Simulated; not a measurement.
# Zr2CuSi2: what a guessed cell relaxes into, part 2 of 4

The task: take a trial cell of Zr2CuSi2 to zero force and stress.

DFT PBE, scalar-relativistic, plane waves, PAW.

### Step 3. Rough relaxation on the coarse mesh

input.yaml

```yaml
crystal:
  lattice:
    - [3.20093472, 0.0, 0.0]
    - [-1.60046736, 2.77209078, 0.0]
    - [0.0, 0.0, 8.02036931]
  atoms:
    - { symbol: Zr, position: [0.33333333, 0.66666667, 0.35459685] }
    - { symbol: Zr, position: [0.66666667, 0.33333333, 0.64540315] }
    - { symbol: Si, position: [0.33333333, 0.66666667, 0.83092904] }
    - { symbol: Si, position: [0.66666667, 0.33333333, 0.16907096] }
    - { symbol: Cu, position: [0.0, 0.0, 0.5] }
basis:
  ecutwfc: 420
kpoints:
  mp_grid: { grid: [6, 6, 2] }
hamiltonian:
  xc: pbe
scf:
  occupations: { method: gaussian, width: 0.1 }
  lower_state_search: "off"
output:
  forces: true
  stress: true
  eigenvalues: true
relax:
  adjacent_minimum: "off"
  f_tol: 0.04
  max_steps: 70
  cell: { stress_tol: 0.4 }
```

Launch:

```bash
> dft run input.yaml --threads 1 --pin off --max-ram 2560MiB --backend cpu --events-out ev --progress --plain --runs-dir out
```

Standard output:

```text
Warning: RAYON_NUM_THREADS=1 ignored (pool sized by the plan → 1); use --threads N
Engine: dft, aarch64-unknown-linux-gnu
Pseudopotentials: kind: paw
Pseudopotential: Zr, paw, valence charge 12, recommended cutoff 420 eV (normal), Zr.paw
Pseudopotential: Si, paw, valence charge 4, recommended cutoff 420 eV (normal), Si.paw
Pseudopotential: Cu, paw, valence charge 19, recommended cutoff 420 eV (normal), Cu.paw
Functional definition: PBE
  parameter kappa = 0.804
  parameter beta = 0.06672455060314922
  exchange = pbe_x(kappa = kappa, mu = beta*pi^2/3)
  correlation = pbe_c(beta = beta)
Crystal: 5 atoms, lattice volume = 71.167 Å³
Basis set: ecut = 420 eV, 1419 PW (Γ), exchange–correlation on 48×48×108 points (8 copies of the dense FFT grid, shifted against one another)
Bands: 31, of which v1, the nominal top of the filled ones, is band 26 counted from 1 (25 counted from 0)
Symmetry: 12 space group operations
Space group: P-3m1 (ITA 164), of the structure as read, at distance tolerance 4.1e-5 Å
k-points: 14 of 72
Non-local potential: Zr, projectors of the file, l = 0: 3, l = 1: 2, l = 2: 2, l = 3: 2
Non-local potential: Si, projectors of the file, l = 0: 2, l = 1: 2, l = 2: 2
Non-local potential: Cu, projectors of the file, l = 0: 3, l = 1: 2, l = 2: 3, l = 3: 1
PAW form: soft (Blöchl's): semilocal exchange-correlation on the pseudo side does not see the compensation charge
PAW one-centre angular grid: Zr, 590 points (default); XC on 64 Gauss nodes
PAW one-centre angular grid: Si, 110 points (default); XC on 64 Gauss nodes
PAW one-centre angular grid: Cu, 590 points (default); XC on 64 Gauss nodes
Initial density: superposition of atomic densities (neutral atoms: chi_scale 0, normalization atom), corrected by the library's trained network
Initial wavefunctions: pseudopotential atomic-orbital guess
Functional: x = pbe(κ = 0.804, μ = 0.2195149727645171), c = pbe(β = 0.06672455060314922)
SCF iter   1: F=—  HF=-16253.032857 eV  |F-HF|=—  |Δ(HF+E_count)|=         —  Δρ=2.24e-2  dr2=1.91e0  ethr=1.77e-3  ⟨swp⟩=6.9  Hψ=1948  notcnv=0
preconditioner: auto → Kerker (q_TF=auto, 2.581 Å⁻¹)  [metal: Δε(μ)=0.012 eV  Ē_g=13.297 eV  σ=0.100 eV  W_gap=0.07  n_scr=24 (ndim 8)  ℏωp=27.5 eV  f_vac=0.000  D(μ)=4.56/eV (n_scr^D=50)]
SCF iter   2: F=—  HF=-16252.933718 eV  |F-HF|=—  |Δ(HF+E_count)|=   9.91e-2  Δρ=1.81e-2  dr2=3.51e-1  ethr=1.77e-3  ⟨swp⟩=2.1  Hψ=759  notcnv=0  defer=13
SCF iter   3: F=—  HF=-16252.901719 eV  |F-HF|=—  |Δ(HF+E_count)|=   3.20e-2  Δρ=1.29e-2  dr2=2.93e-1  ethr=6.88e-4  ⟨swp⟩=2.0  Hψ=655  notcnv=0  defer=14
SCF iter   4: F=—  HF=-16252.871477 eV  |F-HF|=—  |Δ(HF+E_count)|=   3.02e-2  Δρ=2.91e-3  dr2=7.86e-3  ethr=5.75e-4  ⟨swp⟩=2.0  Hψ=621  notcnv=0  defer=14
SCF iter   5: F=—  HF=-16252.870162 eV  |F-HF|=—  |Δ(HF+E_count)|=   1.31e-3  Δρ=1.26e-3  dr2=2.14e-3  ethr=1.54e-5  ⟨swp⟩=2.0  Hψ=606  notcnv=0  defer=14
SCF iter   6: F=—  HF=-16252.869833 eV  |F-HF|=—  |Δ(HF+E_count)|=   3.29e-4  Δρ=4.02e-4  dr2=8.54e-5  ethr=4.20e-6  ⟨swp⟩=2.0  Hψ=558  notcnv=0  defer=14
SCF iter   7: F=—  HF=-16252.869861 eV  |F-HF|=—  |Δ(HF+E_count)|=   2.86e-5  Δρ=3.23e-4  dr2=1.08e-4  ethr=1.67e-7  ⟨swp⟩=2.0  Hψ=588  notcnv=0  defer=14
SCF iter   8: F=—  HF=-16252.869853 eV  |F-HF|=—  |Δ(HF+E_count)|=   8.62e-6  Δρ=7.20e-5  dr2=2.71e-6  ethr=1.67e-7  ⟨swp⟩=2.1  Hψ=548  notcnv=0  defer=14
SCF iter   9: F=—  HF=-16252.869853 eV  |F-HF|=—  |Δ(HF+E_count)|=   5.89e-7  Δρ=2.10e-5  dr2=2.93e-7  ethr=5.30e-9  ⟨swp⟩=2.4  Hψ=543  notcnv=0  defer=14
SCF iter  10: F=-16252.869853 eV  HF=-16252.869853 eV  |F-HF|=1.72e-8  |Δ(HF+E_count)|=   6.71e-8  Δρ=8.21e-6  dr2=4.14e-8  ethr=1.96e-10  ⟨swp⟩=8.5  Hψ=1696  notcnv=0
SCF 1 converged in 10 iterations: F = -16252.869853 eV  dr2 = 4.14e-8
relax step   1: F+E_penalty+E_count = -16252.86985346 eV  Δ(F+E_penalty+E_count) = +0.000e0 eV  max|allowed force component| = 5.956e0 eV/Å  Δτ_max = 0.0000 Å  P = +92.916 GPa  Ω = 71.167 Å³  (10 SCF iters, dr2 threshold 1.00e-7 eV, accepted)
Crystal: 5 atoms, lattice volume = 81.250 Å³
Basis set: ecut = 420 eV, 1587 PW (Γ), exchange–correlation on 48×48×108 points (8 copies of the dense FFT grid, shifted against one another)
Initial density: handed on by an earlier stage of this run
Initial wavefunctions: those handed on with the density
SCF iter   1: F=—  HF=-16260.289106 eV  |F-HF|=—  |Δ(HF+E_count)|=         —  Δρ=4.40e-2  dr2=1.40e1  ethr=3.10e-3  ⟨swp⟩=7.0  Hψ=1845  notcnv=0
preconditioner: auto → Kerker (q_TF=auto, 2.525 Å⁻¹)  [metal: Δε(μ)=0.015 eV  Ē_g=5.858 eV  σ=0.100 eV  W_gap=0.08  n_scr=24 (ndim 8)  ℏωp=21.4 eV  f_vac=0.000  D(μ)=5.50/eV (n_scr^D=50)]
SCF iter   2: F=—  HF=-16259.512027 eV  |F-HF|=—  |Δ(HF+E_count)|=   7.77e-1  Δρ=2.26e-2  dr2=4.21e0  ethr=3.10e-3  ⟨swp⟩=2.2  Hψ=626  notcnv=0  defer=9
preconditioner: auto → Resta (q_TF=auto, 2.525 Å⁻¹)  ε∞=14.9  [insulator: Δε(μ)=0.177 eV  Ē_g=5.736 eV  σ=0.100 eV  W_gap=0.57  n_scr=24 (ndim 8)  ℏωp=21.4 eV  f_vac=0.001  D(μ)=4.10/eV (n_scr^D=36)  ε∞_Penn≈14.9]
SCF iter   3: F=—  HF=-16259.175835 eV  |F-HF|=—  |Δ(HF+E_count)|=   3.36e-1  Δρ=1.10e-2  dr2=1.24e-1  ethr=3.10e-3  ⟨swp⟩=2.4  Hψ=574  notcnv=0  defer=9
SCF iter   4: F=—  HF=-16259.148545 eV  |F-HF|=—  |Δ(HF+E_count)|=   2.73e-2  Δρ=6.52e-3  dr2=5.13e-2  ethr=2.43e-4  ⟨swp⟩=2.1  Hψ=842  notcnv=0  defer=11
SCF iter   5: F=—  HF=-16259.143726 eV  |F-HF|=—  |Δ(HF+E_count)|=   4.82e-3  Δρ=1.14e-3  dr2=2.58e-3  ethr=1.01e-4  ⟨swp⟩=1.9  Hψ=542  notcnv=0  defer=11
SCF iter   6: F=—  HF=-16259.143921 eV  |F-HF|=—  |Δ(HF+E_count)|=   1.95e-4  Δρ=4.40e-4  dr2=2.33e-4  ethr=5.05e-6  ⟨swp⟩=2.0  Hψ=580  notcnv=0  defer=11
SCF iter   7: F=—  HF=-16259.143908 eV  |F-HF|=—  |Δ(HF+E_count)|=   1.32e-5  Δρ=1.30e-4  dr2=3.74e-5  ethr=4.57e-7  ⟨swp⟩=2.0  Hψ=599  notcnv=0  defer=11
SCF iter   8: F=—  HF=-16259.143910 eV  |F-HF|=—  |Δ(HF+E_count)|=   2.38e-6  Δρ=4.70e-5  dr2=2.41e-6  ethr=7.33e-8  ⟨swp⟩=2.0  Hψ=465  notcnv=0  defer=11
SCF iter   9: F=-16259.143911 eV  HF=-16259.143911 eV  |F-HF|=2.06e-7  |Δ(HF+E_count)|=   8.80e-7  Δρ=1.05e-5  dr2=3.05e-7  ethr=9.80e-10  ⟨swp⟩=8.9  Hψ=1919  notcnv=0
SCF 2 converged in 9 iterations: F = -16259.143911 eV  dr2 = 3.05e-7
relax step   2: F+E_penalty+E_count = -16259.14391060 eV  Δ(F+E_penalty+E_count) = -6.274e0 eV  max|allowed force component| = 4.058e0 eV/Å  Δτ_max = 0.1280 Å  P = +41.980 GPa  Ω = 81.250 Å³  energy of the carried Pulay correction = -4.796e-3 eV  (9 SCF iters, dr2 threshold 5.00e-7 eV, accepted)
Crystal: 5 atoms, lattice volume = 86.982 Å³
Basis set: ecut = 420 eV, 1667 PW (Γ), exchange–correlation on 48×48×108 points (8 copies of the dense FFT grid, shifted against one another)
SCF iter   1: F=—  HF=-16262.714877 eV  |F-HF|=—  |Δ(HF+E_count)|=         —  Δρ=2.88e-2  dr2=5.05e0  ethr=3.10e-3  ⟨swp⟩=7.5  Hψ=1780  notcnv=0
preconditioner: auto → Kerker (q_TF=auto, 2.496 Å⁻¹)  [metal: Δε(μ)=0.078 eV  Ē_g=5.487 eV  σ=0.100 eV  W_gap=0.38  n_scr=24 (ndim 8)  ℏωp=20.7 eV  f_vac=0.000  D(μ)=7.20/eV (n_scr^D=82)]
SCF iter   2: F=—  HF=-16262.369403 eV  |F-HF|=—  |Δ(HF+E_count)|=   3.45e-1  Δρ=1.52e-2  dr2=1.86e0  ethr=3.10e-3  ⟨swp⟩=2.0  Hψ=584  notcnv=0  defer=3
SCF iter   3: F=—  HF=-16262.194797 eV  |F-HF|=—  |Δ(HF+E_count)|=   1.75e-1  Δρ=7.59e-3  dr2=4.26e-2  ethr=3.10e-3  ⟨swp⟩=2.2  Hψ=552  notcnv=0  defer=3
SCF iter   4: F=—  HF=-16262.184443 eV  |F-HF|=—  |Δ(HF+E_count)|=   1.04e-2  Δρ=4.44e-3  dr2=2.05e-2  ethr=8.35e-5  ⟨swp⟩=2.1  Hψ=935  notcnv=0  defer=5
SCF iter   5: F=—  HF=-16262.182380 eV  |F-HF|=—  |Δ(HF+E_count)|=   2.06e-3  Δρ=7.97e-4  dr2=1.29e-3  ethr=4.01e-5  ⟨swp⟩=2.0  Hψ=474  notcnv=0  defer=5
SCF iter   6: F=—  HF=-16262.182375 eV  |F-HF|=—  |Δ(HF+E_count)|=   4.90e-6  Δρ=2.41e-4  dr2=1.20e-4  ethr=2.52e-6  ⟨swp⟩=2.2  Hψ=565  notcnv=0  defer=5
SCF iter   7: F=—  HF=-16262.182382 eV  |F-HF|=—  |Δ(HF+E_count)|=   7.28e-6  Δρ=6.41e-5  dr2=5.85e-6  ethr=2.34e-7  ⟨swp⟩=2.1  Hψ=601  notcnv=0  defer=5
SCF iter   8: F=—  HF=-16262.182383 eV  |F-HF|=—  |Δ(HF+E_count)|=   1.03e-6  Δρ=2.35e-5  dr2=9.17e-7  ethr=1.15e-8  ⟨swp⟩=2.0  Hψ=767  notcnv=0  defer=5
SCF iter   9: F=-16262.182383 eV  HF=-16262.182383 eV  |F-HF|=1.17e-8  |Δ(HF+E_count)|=   9.74e-8  Δρ=6.51e-6  dr2=4.90e-8  ethr=9.80e-10  ⟨swp⟩=7.3  Hψ=1757  notcnv=0
SCF 3 converged in 9 iterations: F = -16262.182383 eV  dr2 = 4.90e-8
relax step   3: F+E_penalty+E_count = -16262.18238343 eV  Δ(F+E_penalty+E_count) = -3.038e0 eV  max|allowed force component| = 3.287e0 eV/Å  Δτ_max = 0.1944 Å  P = +17.708 GPa  Ω = 86.982 Å³  energy of the carried Pulay correction = -7.252e-3 eV  (9 SCF iters, dr2 threshold 5.00e-7 eV, accepted)
[... from here on, the SCF cycles and remarks between the steps are left out ...]
relax step   4: F+E_penalty+E_count = -16263.97256081 eV  Δ(F+E_penalty+E_count) = -1.790e0 eV  max|allowed force component| = 2.782e0 eV/Å  Δτ_max = 0.1903 Å  P = +7.363 GPa  Ω = 89.059 Å³  energy of the carried Pulay correction = -8.099e-3 eV  (9 SCF iters, dr2 threshold 5.00e-7 eV, accepted)
relax step   5: F+E_penalty+E_count = -16265.21768802 eV  Δ(F+E_penalty+E_count) = -1.245e0 eV  max|allowed force component| = 1.315e0 eV/Å  Δτ_max = 0.1938 Å  P = +3.999 GPa  Ω = 89.455 Å³  energy of the carried Pulay correction = -8.258e-3 eV  (8 SCF iters, dr2 threshold 5.00e-7 eV, accepted)
relax step   6: F+E_penalty+E_count = -16265.48141732 eV  Δ(F+E_penalty+E_count) = -2.637e-1 eV  max|allowed force component| = 1.422e0 eV/Å  Δτ_max = 0.1944 Å  P = +5.409 GPa  Ω = 89.869 Å³  energy of the carried Pulay correction = -8.423e-3 eV  (8 SCF iters, dr2 threshold 5.00e-7 eV, accepted)
relax step   7: F+E_penalty+E_count = -16265.60554679 eV  Δ(F+E_penalty+E_count) = -1.241e-1 eV  max|allowed force component| = 2.406e-1 eV/Å  Δτ_max = 0.0888 Å  P = +2.611 GPa  Ω = 90.802 Å³  energy of the carried Pulay correction = -8.793e-3 eV  (7 SCF iters, dr2 threshold 5.00e-7 eV, accepted)
relax step   8: F+E_penalty+E_count = -16265.62145193 eV  Δ(F+E_penalty+E_count) = -1.591e-2 eV  max|allowed force component| = 1.590e-1 eV/Å  Δτ_max = 0.0136 Å  P = +1.923 GPa  Ω = 91.310 Å³  energy of the carried Pulay correction = -8.993e-3 eV  (6 SCF iters, dr2 threshold 5.00e-7 eV, accepted)
relax step   9: F+E_penalty+E_count = -16265.63427841 eV  Δ(F+E_penalty+E_count) = -1.283e-2 eV  max|allowed force component| = 2.881e-2 eV/Å  Δτ_max = 0.0227 Å  P = -0.780 GPa  Ω = 93.333 Å³  energy of the carried Pulay correction = -9.776e-3 eV  (7 SCF iters, dr2 threshold 5.00e-7 eV, accepted)
relax step  10: F+E_penalty+E_count = -16265.63692290 eV  Δ(F+E_penalty+E_count) = -2.644e-3 eV  max|allowed force component| = 2.462e-2 eV/Å  Δτ_max = 0.0070 Å  P = +0.025 GPa  Ω = 92.702 Å³  energy of the carried Pulay correction = -9.533e-3 eV  (7 SCF iters, dr2 threshold 5.00e-7 eV, accepted)
relax step  11: F+E_penalty+E_count = -16265.67407664 eV  Δ(F+E_penalty+E_count) = -3.715e-2 eV  max|allowed force component| = 2.293e-2 eV/Å  Δτ_max = 0.0000 Å  P = +0.702 GPa  Ω = 92.702 Å³  stress off target by 1.03e0 GPa  SCF on the basis re-selected at this cell (its energy is not comparable with the rows above)  (7 SCF iters)
relax step  12: F+E_penalty+E_count = -16265.67773468 eV  Δ(F+E_penalty+E_count) = -3.658e-3 eV  max|allowed force component| = 5.044e-3 eV/Å  Δτ_max = 0.0046 Å  P = +0.118 GPa  Ω = 93.246 Å³  energy of the carried Pulay correction = -8.684e-5 eV  (6 SCF iters, dr2 threshold 5.00e-7 eV, accepted)
iter 1 solved again at ethr=6.45e-7 eV; its pass at ethr=3.10e-3 eV (dr2=3.29e-4 eV) is discarded
SCF iter   1: F=—  HF=-16265.677749 eV  |F-HF|=—  |Δ(HF+E_count)|=         —  Δρ=1.32e-4  dr2=5.47e-7  ethr=6.45e-7  ⟨swp⟩=3.0  Hψ=2797  notcnv=0
eigensolver tolerance schedule: the retry pair's looser diagonalisation over-reported the residual by 601.22 of it (diagonalisation noise at 0.14 of the residual, at the tolerance the schedule requests for it); recorded, not acted on — ethr = c·dr2/N_el stays at c = 1.0e-1
preconditioner: auto → Kerker (q_TF=auto, 2.467 Å⁻¹)  [metal: Δε(μ)=0.024 eV  Ē_g=5.231 eV  σ=0.100 eV  W_gap=0.13  n_scr=24 (ndim 8)  ℏωp=20.0 eV  f_vac=0.000  D(μ)=4.78/eV (n_scr^D=36)]
SCF iter   2: F=—  HF=-16265.677804 eV  |F-HF|=—  |Δ(HF+E_count)|=   5.52e-5  Δρ=6.71e-5  dr2=2.51e-7  ethr=1.07e-9  ⟨swp⟩=2.0  Hψ=637  notcnv=0
SCF iter   3: F=—  HF=-16265.677821 eV  |F-HF|=—  |Δ(HF+E_count)|=   1.73e-5  Δρ=5.81e-6  dr2=2.66e-8  ethr=4.93e-10  ⟨swp⟩=1.7  Hψ=455  notcnv=0
SCF iter   4: F=—  HF=-16265.677821 eV  |F-HF|=—  |Δ(HF+E_count)|=   2.14e-8  Δρ=3.32e-6  dr2=1.36e-8  ethr=5.22e-11  ⟨swp⟩=2.0  Hψ=706  notcnv=0
SCF iter   5: F=—  HF=-16265.677821 eV  |F-HF|=—  |Δ(HF+E_count)|=   1.60e-8  Δρ=1.39e-6  dr2=3.30e-9  ethr=2.67e-11  ⟨swp⟩=1.0  Hψ=434  notcnv=0
SCF iter   6: F=-16265.677821 eV  HF=-16265.677821 eV  |F-HF|=2.00e-11  |Δ(HF+E_count)|=   4.50e-9  Δρ=3.63e-7  dr2=2.70e-10  ethr=6.27e-12  ⟨swp⟩=3.9  Hψ=1243  notcnv=0
SCF 13 converged in 6 iterations: F = -16265.677821 eV  dr2 = 2.70e-10
relax step  13: F+E_penalty+E_count = -16265.67782113 eV  Δ(F+E_penalty+E_count) = -8.645e-5 eV  max|allowed force component| = 4.603e-3 eV/Å  Δτ_max = 0.0000 Å  P = +0.117 GPa  Ω = 93.246 Å³  stress off target by 1.61e-1 GPa  SCF on the basis re-selected at this cell (its energy is not comparable with the rows above)  (6 SCF iters)
basis re-selected at this cell: Δ(F+E_penalty+E_count) = -8.645e-5 eV, ΔP = -0.001 GPa vs the last step (what re-selecting the basis moved, of the pressure what is left beyond the Pulay correction that the steps carried, after the strain that the cell walked since its last selection, with what the two solves' SCF thresholds leave and, on support functions, any second-order correction that the steps lacked; it is no measure of the basis error at this ecutwfc). This SCF's stress stands 1.61e-1 GPa from its target on what of the cell is left free (relax.cell.stress_tol is 4.00e-1 GPa) and its largest allowed force component is 4.60e-3 eV/Å (relax.f_tol is 4.00e-2 eV/Å): within both
SCF converged after 6 iterations
Free energy (F): -16265.677821 eV
Harris-Foulkes:  -16265.677821 eV  (|F-HF|=2.00e-11)
Internal energy: -16265.653899 eV  (E = F + TS)
E sigma→0 (E₀):  -16265.665860 eV
Entropy (-TS):   -0.023922 eV (-4.784 meV/atom)
Fermi energy:    11.828631 eV
--- Per-component energies (eV) ---
  E_band       = -652.363592
  E_kinetic    = 1047.031260
  E_local      = -8305.083420  (includes V_loc(G=0)·N_el)
  E_nonlocal   = 595.463614
  E_hartree    = 3606.408770
  E_xc         = -524.590083
  E_vxc        = -592.686783  (∫ρ·V_xc dr)
  E_paw        = -8592.151638  (= ΣΔE_a)
  E_vpaw       = -609.905208  (= ΣTr[D̂ρ^β])
  E_aug_tail   = 0.000360  (compensation charges beyond the density's cutoff)
  E_ewald      = -4092.732762
  E_smearing   = -0.023922  (= −TS)
  E_closure    = -0.000000  (closes the sum)
  Σ components = -16265.677821   (vs F -16265.677821, Δ=0.00e0)
--- Forces (eV/Å), atoms counted from 1 ---
  atom   1  Zr    -0.00000000    -0.00000000     0.00460285
  atom   2  Zr     0.00000000     0.00000000    -0.00460285
  atom   3  Si     0.00000000     0.00000000     0.00113592
  atom   4  Si    -0.00000000    -0.00000000    -0.00113592
  atom   5  Cu     0.00000000     0.00000000     0.00000000
  max |Σ_I F_I| component: 1.39e-17 eV/Å
--- Stress (GPa, compression-positive) ---
        0.160891      -0.000000      -0.000000
       -0.000000       0.160891       0.000000
       -0.000000       0.000000       0.028070
  P = ⅓ Tr σ = 0.1166 GPa (1.166 kbar)
--- Band table (eV; the first three rows and the last of 14) ---
  k-point 0: bands = ["-100.8945", "-58.2645", "-58.2510", "-58.2510", "-37.0507", "-37.0469", "-15.2008", "-15.1311", "-14.9444", "-14.9444", "-14.9372", "-14.9372", "0.1597", "5.7348", "6.5248", "8.3472", "8.5994", "8.5994", "8.8384", "8.8384", "10.5314", "10.8522", "10.9270", "10.9270", "11.9120", "11.9120", "13.2341", "13.2341", "13.6389", "13.6389", "14.0850"]
  k-point 1: bands = ["-100.8946", "-58.2645", "-58.2510", "-58.2510", "-37.0506", "-37.0471", "-15.1893", "-15.1429", "-14.9442", "-14.9442", "-14.9375", "-14.9375", "0.1878", "5.0953", "7.9782", "8.3305", "8.6290", "8.6290", "8.8362", "8.8362", "8.8779", "10.6471", "10.6471", "11.6239", "12.5540", "12.5540", "12.9143", "12.9143", "13.7813", "13.7813", "15.0398"]
  k-point 2: bands = ["-100.8946", "-58.2645", "-58.2512", "-58.2510", "-37.0456", "-37.0423", "-15.1860", "-15.1268", "-15.0018", "-14.9979", "-14.9584", "-14.9513", "0.5263", "6.0288", "6.9549", "8.4568", "8.6333", "8.6478", "8.7531", "8.9204", "9.0412", "10.2455", "10.3508", "10.8264", "11.8025", "12.2944", "12.5823", "13.4269", "13.6571", "13.9366", "14.7364"]
  k-point 13: bands = ["-100.8946", "-58.2644", "-58.2515", "-58.2515", "-37.0268", "-37.0268", "-15.1286", "-15.1286", "-15.1086", "-15.0993", "-15.0993", "-15.0941", "3.7786", "3.7786", "6.7777", "8.4394", "8.4394", "8.6939", "8.7182", "8.7182", "9.3264", "9.3264", "9.5519", "11.0217", "11.4837", "11.4837", "11.7595", "13.8964", "13.8964", "14.3726", "15.0359"]
--- Relaxed structure (11 steps of the walk, 11 accepted, 2 SCFs on fresh bases) ---
  F+E_penalty+E_count = -16265.67782113 eV   max|allowed force component| = 4.603e-3 eV/Å   (the final SCF, on the basis selected at the relaxed cell)
  cell:  # Å, volume = 93.2458 Å³
    - [3.628640085629299, -8.240542745590464e-33, 1.8146339240453788e-17]
    - [-1.8143200428146495, 3.1424944953455136, -9.073169620226885e-18]
    - [4.546807578181348e-17, 1.6555968994914212e-32, 8.177316461189784]
  atoms:
    - { symbol: Zr, position: [0.3333333333333333, 0.6666666666666666, 0.2882463128790277] }
    - { symbol: Zr, position: [0.6666666666666665, 0.3333333333333333, 0.7117536871209725] }
    - { symbol: Si, position: [0.3333333333333333, 0.6666666666666666, 0.9337736510146397] }
    - { symbol: Si, position: [0.6666666666666665, 0.3333333333333333, 0.06622634898536028] }
    - { symbol: Cu, position: [0.0, 6.021228800159776e-35, 0.5] }
```

Wall time 63 s (1 thread of Arm Neoverse N1, shared host); peak memory 0.39 GiB.

Relaxation path:

| step | energy from step 1 (eV/cell) | largest force component (eV/Å) | pressure (GPa) | volume (Å³) |
| --- | --- | --- | --- | --- |
| 1 | 0.0000 | 5.9563 | 92.92 | 71.17 |
| 2 | -6.2741 | 4.0584 | 41.98 | 81.25 |
| 3 | -9.3125 | 3.2866 | 17.71 | 86.98 |
| 4 | -11.1027 | 2.7821 | 7.36 | 89.06 |
| 5 | -12.3478 | 1.3149 | 4.00 | 89.45 |
| 6 | -12.6116 | 1.4215 | 5.41 | 89.87 |
| 7 | -12.7357 | 0.2406 | 2.61 | 90.80 |
| 8 | -12.7516 | 0.1590 | 1.92 | 91.31 |
| 9 | -12.7644 | 0.0288 | -0.78 | 93.33 |
| 10 | -12.7671 | 0.0246 | 0.03 | 92.70 |
| 11 | -12.8042 | 0.0229 | 0.70 | 92.70 |
| 12 | -12.8079 | 0.0050 | 0.12 | 93.25 |
| 13 | -12.8080 | 0.0046 | 0.12 | 93.25 |

Step 1 is the start. Steps 11, 13 each repeat the geometry before them on a plane-wave basis chosen anew, so the energy can jump there without any move.

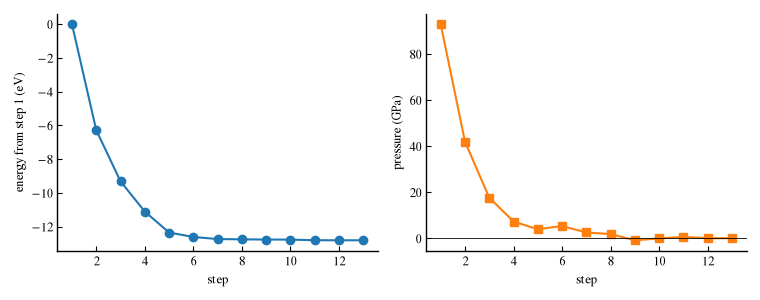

Energy and pressure along the relaxation.

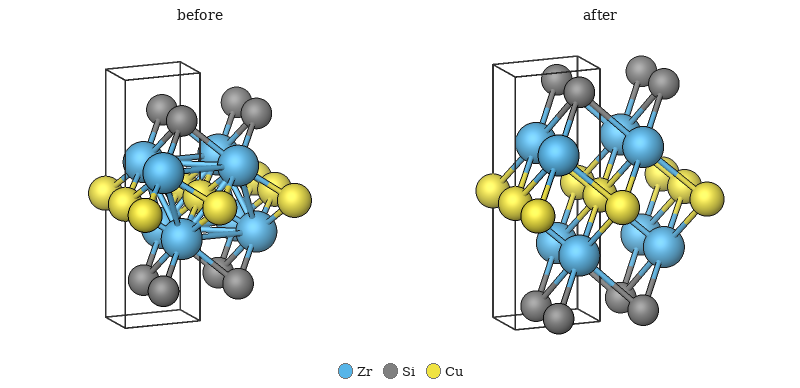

The structure before (left) and after (right) the relaxation, drawn at the same scale.

|  | before | after | change |
| --- | --- | --- | --- |
| a (Å) | 3.201 | 3.629 | +13.4 % |
| b (Å) | 3.201 | 3.629 | +13.4 % |
| c (Å) | 8.020 | 8.177 | +2.0 % |
| volume (Å³/atom) | 14.23 | 18.65 | +31.0 % |
| shortest distance (Å) | 2.185 | 2.358 | +7.9 % |
| space group (0.01 Å) | P-3m1 | P-3m1 | same |

The run keeps the 12 symmetry operations of the start, so it could not have lowered the symmetry.

(Part 2 of 4 ends here.)
